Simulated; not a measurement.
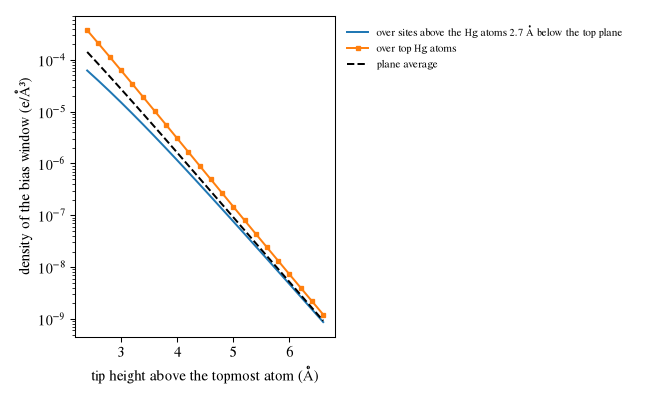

Approach curves over Hg(101) (I4/mmm bulk, the cell from a database of computed structures, not from a measurement, 5 atomic planes (those closer than 0.6 Å count as one), 11 Å) at a sample bias of −1.00 V.

Model: Tersoff–Hamann, s-wave tip, no tip–sample forces. Bias windows are sharp sums over the levels of the k mesh.

These are results of an electronic-structure code, DFT PBE, scalar-relativistic, plane waves, PAW, not measurements. Cutoff 420 eV, 15 × 15 k-points, Gaussian smearing 0.1 eV, dipole correction. The slab is a cut without reconstruction beyond its cell, at the source's lattice constants, with its lower half held fixed and the rest relaxed. No spin polarisation. Spin–orbit coupling is left out; with Hg it can shift levels and gaps. The run couldn't confirm all of its levels under its output density. The run warns that the functional's potential is rough in the thin density of the vacuum, where the tip is; weak contrasts and barriers may feel it.

How fast does the current decay, and what apparent barrier height does that imply?

Near 4 Å the plane average falls as exp(−2.86 z/Å), a factor of 17 per ångström, which gives an apparent barrier of 7.8 eV (0.952 eV Å² times the slope squared). The vacuum level lies 4.25 eV above zero bias. The apparent barrier is well above 4.25 eV. At 4 Å the 0.25 eV of states nearest the highest filled state carry 24 % of the density. The value exceeds even the 5.25 eV between the vacuum level and the deepest states of the window, so their depth alone doesn't explain it. States away from the zone centre decay faster, since their momentum along the surface adds to the barrier, and that may account for the rest.

Of two timed runs behind this (inputs of 5 atoms), the shorter needed 67 s of wall time and the longer 2.2 min, on one thread of Arm Neoverse V2. For example: PBE relaxation, 67 s. Launch command: `dft run input.yaml --threads 1 --pin off --max-ram 2211MiB --backend cpu --events-out ev --progress --plain --runs-dir out`. The hosts were shared, and the program was a development build.
